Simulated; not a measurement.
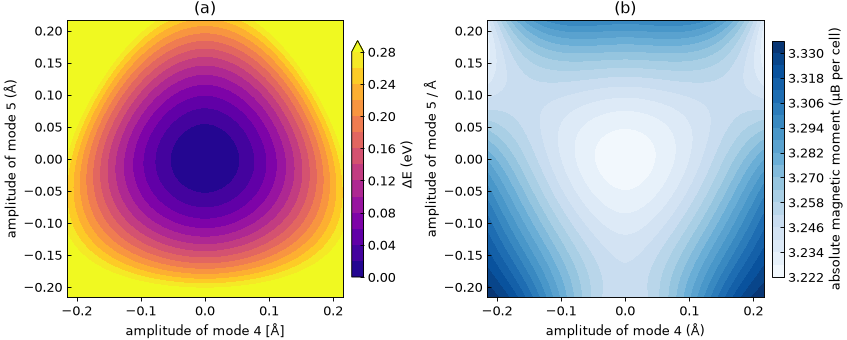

Co (P6_3/mmc, No. 194; 2 atoms in the cell). 
- The energy is mapped over two normal modes frozen in (zone-centre modes of the 2-atom cell of this scan).
- Coordinates scanned: (1) amplitude of mode 4 (172 cm⁻¹), largest displacement; (2) amplitude of mode 5 (172 cm⁻¹), largest displacement.
- Nothing is relaxed (the cell and all other modes fixed).
- The scan uses a 5 × 5 grid; 15 points were computed and 10 follow by symmetry.
- Points are written as (first, second).
- All energies are given in eV per cell relative to the lowest grid point.
- The electronic state followed may not be the lowest one.
- Theory: DFT LDA, scalar-relativistic, plane waves, PAW. Settings: cutoff 520 eV, k-mesh 21×21×12 in the order of the run's cell vectors, gaussian smearing 0.15 eV, spin-polarised.

Panel (a) is the energy and panel (b) the computed absolute magnetic moment on the same grid.

In the figure: filled contours, one colour for all values above the top of the scale. Between grid points the surface is interpolated.

Q: How does the absolute magnetic moment vary over the map, and what is it at the lowest grid point?

A: It runs from 3.22 μB per cell at (0.000 Å, 0.000 Å) to 3.33 μB per cell at (−0.216 Å, −0.216 Å). At the lowest grid point, (0.000 Å, 0.000 Å), it is 3.22 μB per cell.

```csv
"second ↓, first →",−0.216,−0.108,0.000,0.108,0.216
0.216,3.23,3.30,3.30,3.30,3.23
0.108,3.24,3.25,3.24,3.25,3.24
0.000,3.28,3.24,3.22,3.24,3.28
−0.108,3.31,3.26,3.24,3.26,3.31
−0.216,3.33,3.29,3.25,3.29,3.33
```

PAW datasets: the set soft_1.

Run time: the run behind this (2 atoms in its input) took 30 min on 2 threads of Arm Neoverse N1. Launch command: `dft run input.yaml --threads 2 --pin off --max-ram 4096MiB --backend cpu --events-out ev --progress --plain --runs-dir out`. The host was shared, so the time is rough. The program was a development build.
